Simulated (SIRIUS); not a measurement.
System: Si₂Ni, space group Fm-3m (No. 225).

Structure:
```xyz
3
Lattice="0.0000 2.7030 2.7030 2.7030 0.0000 2.7030 2.7030 2.7030 0.0000" Properties=species:S:1:pos:R:3 pbc="T T T"
Ni    0.0000    0.0000    0.0000
Si    4.0545    4.0545    4.0545
Si    1.3515    1.3515    1.3515
```

Method: all-electron LAPW DFT, collinear spins; energies at scaled volumes of the given cell, shape and fractions fixed, counted from the fit's minimum, third-order Birch-Murnaghan fit (SIRIUS 7.12.0). Level: PBEsol, collinear spin.

k mesh 9×9×9; occupations Fermi–Dirac; smearing width 0.05 eV; potentials all electron FP LAPW; program settings basis apw+lo standard, gk cutoff 4.06 1/bohr, pw cutoff 21 1/bohr.

What does the calculation give for the energy against volume? The volume takes the values 12.38, 12.64, 12.90, 13.17, 13.43, 13.69, 13.96 Å³/atom.

A third-order Birch–Murnaghan fit gives V0 = 13.08 Å³/atom, B0 = 155 GPa and B′ = 3.7. The energy is 20.15 meV/atom at volume 12.38 Å³/atom and 25.41 meV/atom at 13.96 Å³/atom; the lowest computed point is at volume 13.17 Å³/atom (0.28 meV/atom).

```json
{"volume (Å³/atom)": "12.38", "energy (meV/atom)": "20.15"}
{"volume (Å³/atom)": "12.64", "energy (meV/atom)": "7.69"}
{"volume (Å³/atom)": "12.90", "energy (meV/atom)": "1.22"}
{"volume (Å³/atom)": "13.17", "energy (meV/atom)": "0.28"}
{"volume (Å³/atom)": "13.43", "energy (meV/atom)": "4.21"}
{"volume (Å³/atom)": "13.69", "energy (meV/atom)": "12.78"}
{"volume (Å³/atom)": "13.96", "energy (meV/atom)": "25.41"}
```

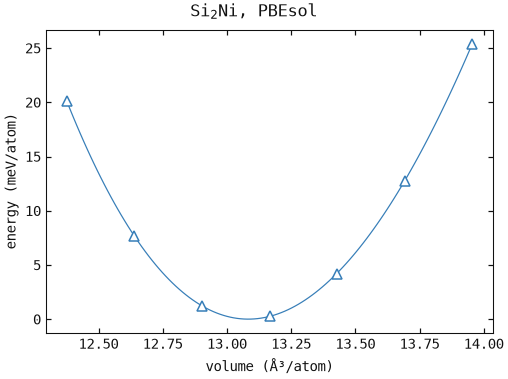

Cost: the PBEsol equation of state behind this (3 atoms in its input) needed 12 min on one thread of Arm Neoverse V2. The host was shared with other jobs.
